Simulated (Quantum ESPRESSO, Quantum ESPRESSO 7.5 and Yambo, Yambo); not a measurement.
## ZrS2 (P-3m1): Bethe-Salpeter spectra with Yambo

Aim: the absorption spectrum of ZrS2 (P-3m1) with electron-hole interaction, and what each part of the kernel does.

Main program and level: Quantum ESPRESSO 7.5 and Yambo 5.3.0; PBE and many-body steps on it, plane waves.

## (1) The structure

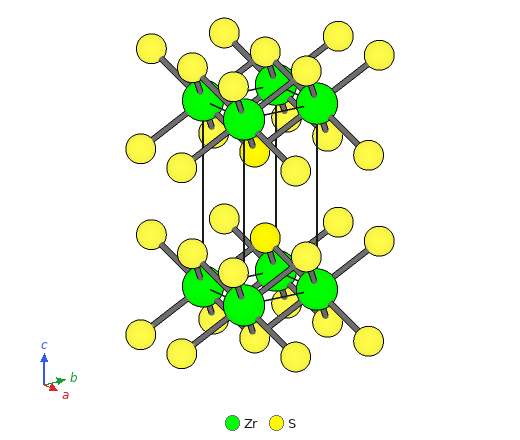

The starting structure, seen slightly off an axis (zirconium green, sulfur yellow). Some periodic images of atoms are drawn too.

The cell and positions are those that the Materials Project relaxed with its own functionals (PBE, PBE+U or r2SCAN), kept fixed.

## (2) Empty states on the mesh, 6×6×4 mesh, 87 bands

This step: Quantum ESPRESSO 7.5; DFT, PBE, plane waves, norm-conserving pseudopotentials.

The sums over transitions need many empty states on a uniform mesh; this step solves for them.

pw.in reads:

```
&control
  calculation = 'nscf'
  prefix = 'x'
  outdir = 'o'
  pseudo_dir = 'pseudo'
/
&system
  ibrav = 0
  nat = 3
  ntyp = 2
  ecutwfc = 58.0
  nbnd = 87
  force_symmorphic = .true.
/
&electrons
  conv_thr = 1e-9
  electron_maxstep = 80
  diago_full_acc = .true.
  diago_thr_init = 5e-6
/
ATOMIC_SPECIES
  Zr 91.224 Zr.upf
  S 32.06 S.upf
CELL_PARAMETERS angstrom
  3.6913825498 0.0000000000 0.0000000000
  -1.8456912749 3.1968310632 0.0000000000
  0.0000000000 0.0000000000 6.0410770100
ATOMIC_POSITIONS crystal
  Zr 0.0000000000 0.0000000000 0.0000000000
  S 0.6666666667 0.3333333333 0.7620900300
  S 0.3333333333 0.6666666667 0.2379099700
K_POINTS automatic
  6 6 4 0 0 0
```

Launch:

```bash
$ OMP_NUM_THREADS=1 mpirun -n 4 pw.x -nk 4 -in pw.in > pw.out
```

The program printed:

```text
Program PWSCF v.7.5 starts

     This program is part of the open-source Quantum ESPRESSO suite
     for quantum simulation of materials; please cite
         "P. Giannozzi et al., J. Phys.:Condens. Matter 21 395502 (2009);
         "P. Giannozzi et al., J. Phys.:Condens. Matter 29 465901 (2017);
         "P. Giannozzi et al., J. Chem. Phys. 152 154105 (2020);
     in publications or presentations arising from this work. More details at

     Atomic positions and unit cell read from directory:
     o/x.save/

     Message from routine setup:
[...]
47.7009  48.0499  48.6185  48.6248  50.9521  50.9521  51.0266  51.0266
    52.2101  52.2101  52.7118  52.8142  52.8142  53.5921  53.8498  55.7779
    55.8042  56.0737  56.0737  56.4070  56.4070  57.0457  58.0003

          k = 0.0000 0.1925 0.0000 (  3585 PWs)   bands (ev):

     [... further k-points ...]

     highest occupied, lowest unoccupied level (ev):     6.4410    7.5104

     XML data file, pseudopotentials, collected wavefunctions

=------------------------------------------------------------------------------=
   JOB DONE.
=------------------------------------------------------------------------------=
```

Run time: 18 s. Hardware: 4 MPI ranks of Arm Neoverse V1, shared host; peak memory 0.31 GiB.

Numbers from this step:

```
gap                                                           : 1.069 eV
k of the valence top                                          : 0, 0, 0
k of the conduction bottom                                    : 0, -0.5, -0.5
least direct gap                                              : 1.628 eV
k points computed                                             : 24
lowest point of the top converged band, above the valence top : 50.8490 eV
```

On this mesh the gap is 1.069 eV.

The density comes from a self-consistent run that is not shown.

## (3) Conversion and set-up

This step: Yambo 5.3.0; conversion and set-up on PBE, plane waves, norm-conserving pseudopotentials.

The states are converted to the many-body program's format and the q mesh is built.

Launch:

```bash
$ (cd o/x.save; p2y > p2y.log; mv SAVE ../..); yambo > setup.log
```

The program printed:

```text
 Yambo, version 5.3.0

 [02] CORE Variables Setup
 =========================

  [02.01] Unit cells
  ==================

  Cell kind             :  HCP
  Atoms in the cell     :  Zr  S
  number of Zr atoms    :  1
  number of S  atoms    :  2

  List of atomic masses
  Mass of Zr    :  91.22400
  Mass of S     :  32.06000

  List of atomic coordinates    : [cc]
  Zr1       :  0.000000  0.000000  0.000000  order 1
  S1       :  3.487851  2.013712  8.700005  order 2
  S2       : -0.34879E-09   4.0274       2.7160      order 3

[...]
Q [ 1]         [rlu]:  0.000000  0.000000  0.000000
 Q [ 2]         [rlu]:  0.000000  0.000000  0.250000
 Q [ 3]         [rlu]:  0.000000  0.000000 -0.500000
[...]
Q [ 8]         [rlu]: -0.18989E-17  0.33333      0.25000
 Q [ 9]         [rlu]: -0.18989E-17  0.33333     -0.50000
 Q [10]         [rlu]:  0.28483E-17 -0.50000       0.0000
     [... 12 further rows ...]
 Q [23]         [rlu]: -0.18989E-17  0.33333     -0.25000
 Q [24]         [rlu]: -0.166667  0.500000 -0.250000

  [03.01] X indexes
  =================

   [03.01.01] Sigma indexes
   ========================

 [06] Game Over & Game summary
```

## (4) Screening and self-energy, 6×6×4 mesh, 87 bands, screening to 95.2 eV

Now the one-shot GW correction: screening in the RPA, then the self-energy of the levels asked for.

This step: G0W0 on PBE, plane waves, norm-conserving pseudopotentials.

gw1.in reads:

```
HF_and_locXC
gw0
dyson
ppa
em1d
rim_cut
RandQpts= 1000000
RandGvec= 1 RL
EXXRLvcs= 58 Ry
VXCRLvcs= 232 Ry
Chimod= "HARTREE"
% BndsRnXp
 1 | 87 |
%
NGsBlkXp= 7 Ry
% LongDrXp
 1 | 1 | 1 |
%
% GbndRnge
 1 | 87 |
%
DysSolver= "n"
ExtendOut
PPAPntXp= 27.21138 eV
% QPkrange
 1 | 24 | 7 | 15 |
%
```

Launch:

```bash
$ OMP_NUM_THREADS=1 mpirun -n 4 yambo -F gw1.in -J gw1 -C gw1 > gw1.log
```

The program printed:

```text
 Yambo, version 5.3.0

 [02] CORE Variables Setup
 =========================

  [... cell, symmetries and grids as in the set-up ...]

  [02.05] Energies & Occupations
  ==============================

  [X] === General ===
  [X] Electronic Temperature                        :  0.000000  0.000000 [eV K]
  [X] Bosonic    Temperature                        :  0.000000  0.000000 [eV K]
  [X] Finite Temperature mode                       : no
  [X] El. density                                   :  0.33666E+24 [cm-3]
[...]
Sx RL components                                 :   3657

   QP @ state[ 1 ] K range                          :   1  24
   QP @ state[ 1 ] b range                          :   7  15
   GF energies kind                                 : Perdew, Burke & Ernzerhof(X)+Perdew, Burke & Ernzerhof(C)
   GF WF`s kind                                     : Perdew, Burke & Ernzerhof(X)+Perdew, Burke & Ernzerhof(C)
   Xs energies kind                                 : Perdew, Burke & Ernzerhof(X)+Perdew, Burke & Ernzerhof(C)
   Xs WF`s kind                                     : Perdew, Burke & Ernzerhof(X)+Perdew, Burke & Ernzerhof(C)

 [11] Game Over & Game summary
```

Numbers from this step:

```
G0W0 gap on the mesh                         : 2.086 eV
starting gap on the mesh                     : 1.069 eV
k of the valence top                         : 0, 0.1667, 0
k of the conduction bottom                   : 0, -0.5, -0.5
least direct G0W0 gap on the computed points : 2.811 eV
```

The gap on the mesh goes from 1.07 eV to 2.09 eV, a correction of +1.02 eV.

The gap opens by 1.016 eV; the next steps shift the empty bands rigidly by 1.225 eV, the correction at the start's least direct gap.

## (5) Excitons

Light makes an electron and a hole together. The Bethe-Salpeter equation adds their screened attraction and their exchange, in a window of bands around the gap.

This step: Bethe-Salpeter equation on PBE with a scissors shift, plane waves, norm-conserving pseudopotentials.

bse3.in reads:

```
optics
bss
bse
em1s
dipoles
rim_cut
RandQpts= 1000000
RandGvec= 1 RL
Chimod= "HARTREE"
BSKmod= "SEX"
BSEmod= "resonant"
BSSmod= "d"
BSENGexx= 30 Ry
BSENGBlk= 6 Ry
% BSEQptR
 1 | 1 |
%
% BSEBands
 7 | 17 |
%
% BEnRange
 0 | 8 | eV
%
% BDmRange
 0.1 | 0.1 | eV
%
BEnSteps= 161
% BLongDir
 1 | 0 | 0 |
%
% BndsRnXs
 1 | 46 |
%
NGsBlkXs= 6 Ry
% LongDrXs
 1 | 1 | 1 |
%
% KfnQP_E
 1.225 | 1.0 | 1.0 |
%
WRbsWF
```

Launch:

```bash
$ OMP_NUM_THREADS=1 mpirun -n 4 yambo -F bse3.in -J bse3 -C bse3 > bse3.log
```

The program printed:

```text
 Yambo, version 5.3.0

 [02] CORE Variables Setup
 =========================

  [... cell, symmetries and grids as in the set-up ...]

  [02.05] Energies & Occupations
  ==============================

  [X] === General ===
  [X] Electronic Temperature                        :  0.000000  0.000000 [eV K]
  [X] Bosonic    Temperature                        :  0.000000  0.000000 [eV K]
  [X] Finite Temperature mode                       : no
  [X] El. density                                   :  0.33666E+24 [cm-3]
  [X] Fermi Level                                   :  6.440968 [eV]

  [X] === Gaps and Widths ===
  [X] Conduction Band Min                           :  1.069428 [eV]
  [X] Valence Band Max                              :  0.000000 [eV]
  [X] Filled Bands                                  :  12
  [X] Empty Bands                                   :   13   87
  [X] Direct Gap                                    :  1.627830 [eV]
  [X] Direct Gap localized at k                     :  1
  [X] Indirect Gap                                  :  1.069428 [eV]
  [X] Indirect Gap between kpts                     :   1  12
  [X] Last valence band width                       :  1.702108 [eV]
  [X] 1st conduction band width                     :  1.263477 [eV]

 [03] Transferred momenta grid and indexing
 ==========================================

 [BZ sampling] Q-grid is User defined and/or read from the database

 IBZ Q-points                                      :  24
 BZ  Q-points                                      :  144

 K/Q-points units:
 rlu = crystal or reduced units; cc = cartesian coordinates; iku = interal k-units

 Q [ 1]         [rlu]:  0.000000  0.000000  0.000000
 Q [ 2]         [rlu]:  0.000000  0.000000  0.250000
 Q [ 3]         [rlu]:  0.000000  0.000000 -0.500000
 Q [ 4]         [rlu]: -0.94945E-18  0.16667       0.0000
 Q [ 5]         [rlu]: -0.94945E-18  0.16667      0.25000
 Q [ 6]         [rlu]: -0.94945E-18  0.16667     -0.50000
 Q [ 7]         [rlu]: -0.18989E-17  0.33333       0.0000
 Q [ 8]         [rlu]: -0.18989E-17  0.33333      0.25000
 Q [ 9]         [rlu]: -0.18989E-17  0.33333     -0.50000
 Q [10]         [rlu]:  0.28483E-17 -0.50000       0.0000
     [... 12 further rows ...]
 Q [23]         [rlu]: -0.18989E-17  0.33333     -0.25000
 Q [24]         [rlu]: -0.166667  0.500000 -0.250000

  [03.01] X + BSE indexes
  =======================

   [03.01.01] Sigma indexes
   ========================

 [04] Coloumb potential Random Integration (RIM)
 ===============================================

  [04.01] RIM initialization
  ==========================

  * Diagonal components only detected *

  8 x (sBL volume)        :  0.028645 [a.u.]
  sBZ random points       :  1000000
  Points outside the sBZ  :   7980387
  RL volume               :  0.515608 [a.u.]
  Integrated volume       :  0.516875 [a.u.]

  [04.02] RIM integrals
  =====================

  Gamma point sphere radius             :  0.055501 [a.u.]
  Points outside the sphere             :   800066
  [Int_sBZ(q=0) 1/q^2]*(Vol_sBZ)^(-1/3) =:  7.696735
                                 should be <:  7.795600

  Summary of Coulomb integrals for non-metallic bands |Q|[au] RIM/Bare

  Q [1] 0.100000E-4 0.987318 * Q [2] 0.137596 0.989928
  Q [4] 0.173344 1.086767 * Q [5] 0.221317 1.046913
  Q [22] 0.221317 1.047704 * Q [3] 0.275193 1.007135
  Q [13] 0.300241 1.031243 * Q [6] 0.325237 1.014072
  Q [14] 0.330269 1.023796 * Q [7] 0.346689 1.023817
  Q [23] 0.372996 1.019603 * Q [8] 0.372996 1.019297
[...]
Q [18] 0.534854 1.009849 * Q [11] 0.537929 1.011170
  Q [12] 0.588359 1.009100 * Q [19] 0.600483 1.009522
  Q [20] 0.616046 1.008866 * Q [21] 0.660538 1.007649

 [WARNING] [Xs] User bands 1-46 break level degeneracy

 [05] External/Internal QP corrections
 =====================================

 [QP_apply] Action to be applied: USER defined scissor

  [05.01]  QP corrections report
  ==============================

  [K+QP] === General ===
[...]
[K+QP] Empty Bands                                :   13   87
  [K+QP] Direct Gap                                 :  2.852830 [eV]
  [K+QP] Direct Gap localized at k                  :  1
  [K+QP] Indirect Gap                               :  2.294428 [eV]
  [K+QP] Indirect Gap between kpts                  :   1  12
  [K+QP] Last valence band width                    :  1.702108 [eV]
  [K+QP] 1st conduction band width                  :  1.263477 [eV]

  [coarse-grid] Minimum Bare Gap        [ev]:  1.069428
  [coarse-grid] Minimum Gap Correction  [ev]:  1.225000

  Eqp @ K [ 1]
  -48.96003 -27.01775 -26.86983 -26.86983 -12.52645 -11.13167  -4.15692  -2.72686
  -2.726864 -0.041589 -0.041589  0.000000  2.852830  2.852830  3.694914  6.267210
    6.26721   7.03789   7.17084  10.84408  10.84408  12.98204  14.05389  15.16726
  Eqp @ K [ 2]
  -48.96003 -27.01790 -26.86972 -26.86972 -12.44376 -11.26451  -3.79719  -2.71337
  -2.713367 -0.726711 -0.090584 -0.090584  2.840153  2.840153  3.900435  6.405907
    6.40591   7.31563   7.74608  10.93538  10.93538  11.54194  14.26108  14.26108
  Eqp @ K [ 3]
[...]
Eqp @ K [ 4]
[...]
Eqp @ K [ 5]
[...]
Eqp @ K [ 6]
[...]
Eqp @ K [ 7]
[...]
Eqp @ K [ 8]
[...]
Eqp @ K [ 9]
[...]
-2.832811 -2.140464 -1.545770 -0.418182  3.203976  3.724276  4.594625  5.701748
     [... 21 further rows ...]
  -2.348608 -2.035191 -1.862049 -1.238014  3.160312  4.131714  4.631973  6.180964
    7.31887   8.46132   9.85350  10.74698  10.90965  11.39579  12.34477  13.16674

 [06] Dipoles
 ============

  [06.01] Setup: observables and procedures
  =========================================

  [WARNING] [x,Vnl] slows the Dipoles computation. To neglect it rename the ns.kb_pp file

  [WARNING] [r,Vnl^pseudo] included in position and velocity dipoles.

  [WARNING] In case H contains other non local terms, these are neglected

 [07] Static Dielectric Matrix
 =============================

 [WR./bse3//ndb.em1s]------------------------------------------------------------
  Brillouin Zone Q/K grids (IBZ/BZ)                :   24  144   24  144
  RL vectors                                       :   4559 [WF]
  Coulomb cutoff potential                         : none
  Electronic Temperature                           :  0.000000 [K]
  Bosonic    Temperature                           :  0.000000 [K]
  Static diel. fun.  energies                      : Perdew, Burke & Ernzerhof(X)+Perdew, Burke & Ernzerhof(C)
  wavefunctions                                    : Perdew, Burke & Ernzerhof(X)+Perdew, Burke & Ernzerhof(C)
  Global Gauge                                     : length
  X matrix size                                    :  147
  X band range                                     :    1   46
  X e/h energy range                               : -1.000000 -1.000000 [eV]
  X Time ordering                                  : T
  X Hxc Kernel                                     : HARTREE
  X Drude frequency                                :  0.000000  0.000000
  X poles                                          :  100.0000 [o/o]
  RL vectors in the sum                            :   4559
  [r,Vnl] included                                 : yes
  Field direction                                  :  0.577350E-5  0.577350E-5  0.577350E-5
  BZ energy Double Grid                            : no
  BZ energy DbGd points                            : 0
  BZ Q point size factor                           : -1.000000
  X Optical Averaged directions                    : none

 [08] Bethe Salpeter Equation driver
 ===================================

  [08.01] Bethe Salpeter Equation @q1
  ===================================

   [08.01.01] Transition pre-analysis @q1
   ======================================

   [08.01.02] Transition Groups build-up @q1
   =========================================

   [BSK] Transition groups (total):   48
   [BSK] Size (resonant):   4320
   [BSK]         (total):   4320
   [BSK] N. of matrices :  1

   [08.01.03] Loading Dipoles @q1
   ==============================

   [08.01.04] Independent Particles properties @q1
   ===============================================

   ==========================================================

   [BSE] Exchange components :  1327
   [BSE] Correlation components :   147   687

    [08.01.05.01] Screened interaction header I/O
    =============================================

    [08.01.05.02] Main kernel loop
    ==============================

    [08.01.05.03] Wave-Function Phases
    ==================================

    [BSE] WF phases found       :  75.82071 [o/o]

   [08.01.06] BSE solver(s) @q1
   ============================

   [08.01.07] Diago Solver @q1
   ===========================

 [11] Game Over & Game summary
```

This step gave:

| Property | Result |
| --- | --- |
| transitions in the window | 4320 |
| direct gap of the transition levels | 2.853 eV |
| lowest state | 2.561 eV |
| first strong exciton (over a fiftieth of the strongest listed) | 2.582 eV |
| binding of the lowest state below the direct gap | 0.2923 eV |
| Coulomb term of one mesh cell | 0.1988 eV |

The binding is 1.5 times the screened Coulomb term of one mesh cell (0.20 eV), so it is not shown settled.

The lowest state lies at 2.561 eV, 0.292 eV under the direct gap.

Lines within 3 meV are set at the lowest of them, and the highest group, which the list may cut short, is left out; lines within 3 meV are set at the lowest of them, and the highest group, which the list may cut short, is left out. Exciton lines, with heights relative to the strongest:

| position (eV) | lines merged | strength, relative |
| --- | --- | --- |
| 2.561 | 1 | 0.0 |
| 2.582 | 3 | 100 |
| 2.611 | 2 | 10 |
| 2.698 | 1 | 0.0 |
| 2.706 | 2 | 0.0 |
| 2.713 | 2 | 1.7 |
| 2.735 | 1 | 0.0 |
| 2.779 | 2 | 6.0 |
| 2.784 | 4 | 1.7 |

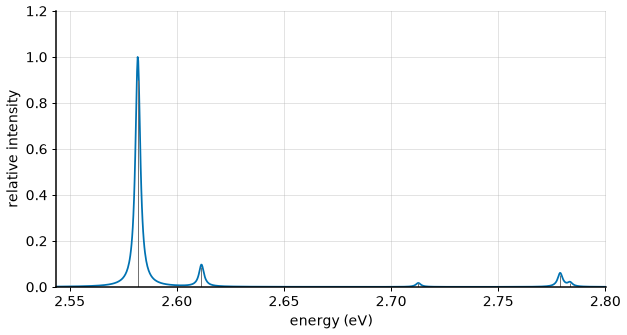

The exciton spectrum, broadened with Lorentzians of width 0.0028 eV; bars mark the lines.

The ε₂ has structure finer than the step of the table below, so its rows give means over 0.5 eV, whole bins alone (the curve runs from 0 to 8 eV). Peaks (eV: height): BSE 2.60: 23.0, 3.15: 33.8, 4.90: 12.2, 5.90: 14.8, 6.80: 10.6; no electron-hole interaction 2.95: 16.0, 3.50: 36.8, 6.50: 13.2.

Field along x; broadening 0.1 eV; transition window only. Limits: finite bands, cutoff and mesh; no spin-orbit coupling; exciton not shown settled in the k mesh. Table of ε₂ by photon energy; means over each step:

| photon energy (eV) | BSE | no electron-hole interaction |
| --- | --- | --- |
| 0.5 | 0.172 | 0.121 |
| 1.0 | 0.264 | 0.172 |
| 1.5 | 0.479 | 0.268 |
| 2.0 | 1.32 | 0.506 |
| 2.5 | 12.1 | 1.81 |
| 3.0 | 25.1 | 10.7 |
| 3.5 | 8.34 | 25.2 |
| 4.0 | 2.69 | 7.60 |
| 4.5 | 4.55 | 2.68 |
| 5.0 | 9.22 | 5.07 |
| 5.5 | 9.48 | 7.25 |
| 6.0 | 12.8 | 7.82 |
| 6.5 | 8.16 | 11.3 |
| 7.0 | 6.72 | 9.49 |
| 7.5 | 3.54 | 7.56 |

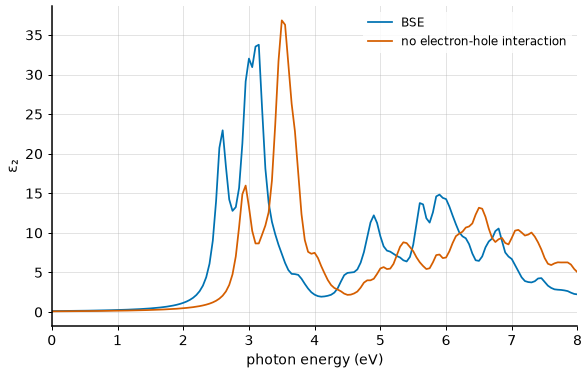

ε₂, plotted against photon energy.

(Part 1 of 4 ends here.)

[Paths, hosts, dates, memory and timing lines, banners, echoed tables and standing remarks are left out of the program output.]

[Logs are printed without paths, hosts, clocks, repeated set-up lines and the standing remarks that a program may print on its own settings, such as how far it seeks lower states.]

[Runs of the session that timed out or met a known fault of the program may be left out.]

[Hosts, paths, dates, database ids (printed as entryN), source tags and the programs' standing remarks are cut or masked in the printed files.]
